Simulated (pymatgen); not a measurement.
# LiCl seen with X-rays and with neutrons

LiCl in the cubic space group Fm3̄m; a = 5.130 Å. The two patterns below are simulations from the same structure, for X-rays of 0.4959 Å and neutrons of 1.494 Å (without magnetic scattering). The axis Q = 4π sin θ/λ doesn’t depend on the wavelength, so lines of the same planes stand at the same place.

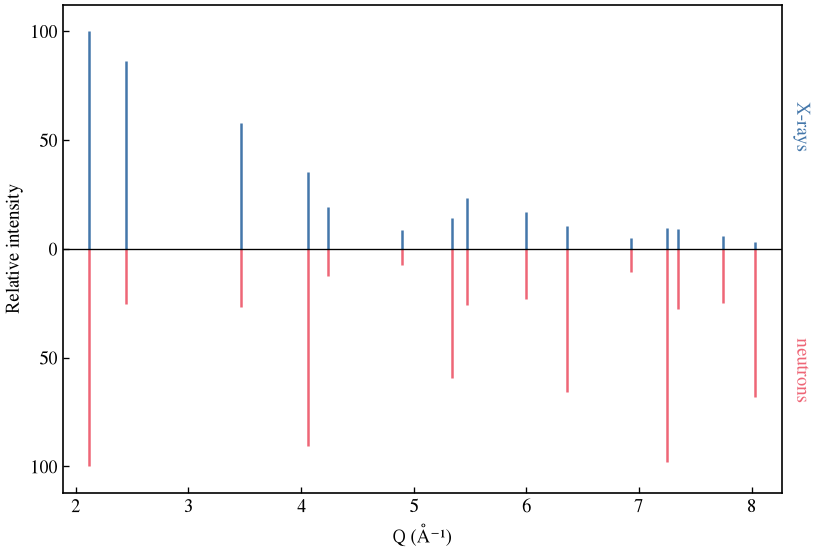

(111), at d = 2.962 Å, is the strongest line with both in the range shown. (531) goes from 10 % with X-rays to 98 % with neutrons. (200) goes from 86 % with X-rays to 25 % with neutrons. X-rays scatter from electrons, so Cl with 17 of them outweighs Li with 3, and the atoms' scattering falls off towards high Q. Neutrons scatter from nuclei, without such a fall-off, and with scattering lengths that have nothing to do with the number of electrons: 9.6 fm for Cl and −1.9 fm for Li. The negative sign of Li means a phase opposite to that of the other nuclei. The X-ray pattern was computed with B factors of 0.4 to 0.5 Å², the neutron pattern with the atoms at rest. Both patterns are scaled to their strongest line in the range shown; lines under about 0.5 % are missing.

Measured cost of the runs behind these results (pymatgen, LiCl), all on 1 thread of Arm Neoverse N1, shared host:

| run | wall time |
| --- | --- |
| X-ray powder pattern | 3.9 s |
| neutron powder pattern | 2.9 s |
